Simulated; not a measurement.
Input of the run:

```
crystal:
  lattice:
    - [4.634017765, 0.0, 0.0]
    - [-2.3170088825, 4.013177106, 0.0]
    - [0.0, 0.0, 24.4591491526]
  atoms:
    - { symbol: Sn, position: [0.0, 0.0, 0.3073206204] }
    - { symbol: Pt, position: [0.6666666667, 0.3333333333, 0.3505481349] }
    - { symbol: Sn, position: [0.3333333333, 0.6666666667, 0.3825038699] }
    - { symbol: Sn, position: [0.6666666667, 0.3333333333, 0.4623357549] }
    - { symbol: Pt, position: [0.3333333333, 0.6666666667, 0.4999999982] }
    - { symbol: Sn, position: [0.0, 0.0, 0.5376643053] }
    - { symbol: Sn, position: [0.3333333333, 0.6666666667, 0.6174960715] }
    - { symbol: Pt, position: [0.0, 0.0, 0.6494518687] }
    - { symbol: Sn, position: [0.6666666667, 0.3333333333, 0.6926793761] }
basis:
  ecutwfc: 420
kpoints:
  mp_grid: { grid: [9, 9, 1] }
  band_path:
    path:
      - [0.5, 0, 0]
      - [0, 0, 0]
      - [0.3333333333333, 0.3333333333333, 0]
      - [0.5, 0, 0]
    npoints: 12
hamiltonian:
  xc: pbe
scf:
  occupations: { method: gaussian, width: 0.1 }
  n_extra_bands: 24
output:
  forces: true
  eigenvalues: true
  populations: true
  fatbands: true
  write_density: true
  write_potential: true
  elf: true
  volumetric_format: npy
efield:
  axis: 3
  dipole_correction: true
  ramp_width: 0.04
```

Run as:
```bash
dft run input.yaml --threads 4 --pin off --max-ram 10240MiB --backend cpu --events-out ev --progress --plain --runs-dir out
```

What does the calculation give for the electronic structure? The path is M–Γ–K–M.

A metal: 7 bands cross the Fermi level along this path. Bands cross the Fermi level on every line of the path. At K the nearest levels lie 0.32 eV below and 1.49 eV above the Fermi level.

Spin-orbit coupling is left out, which matters for Pt.

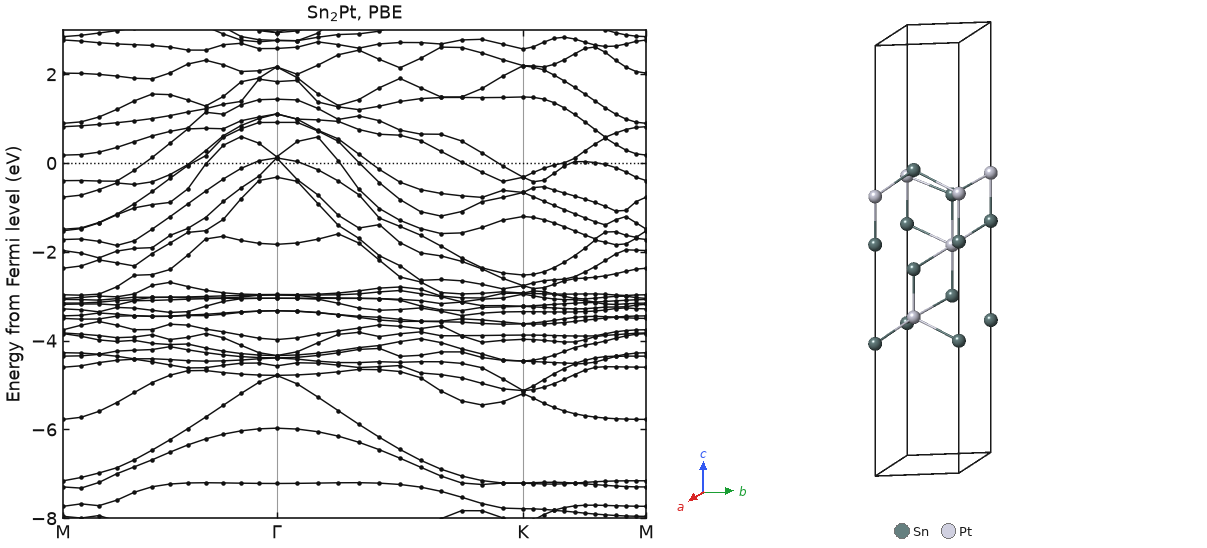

Band structure, beside the structure. Energies are counted from the Fermi level.

The PBE single point behind this (9 atoms in its input) needed 2.1 min on 4 threads of Intel Xeon at 2.5 GHz (Skylake/Cascade Lake), with a peak memory of 1.9 GiB. The host was shared, so the time is rough. The program was a development build.
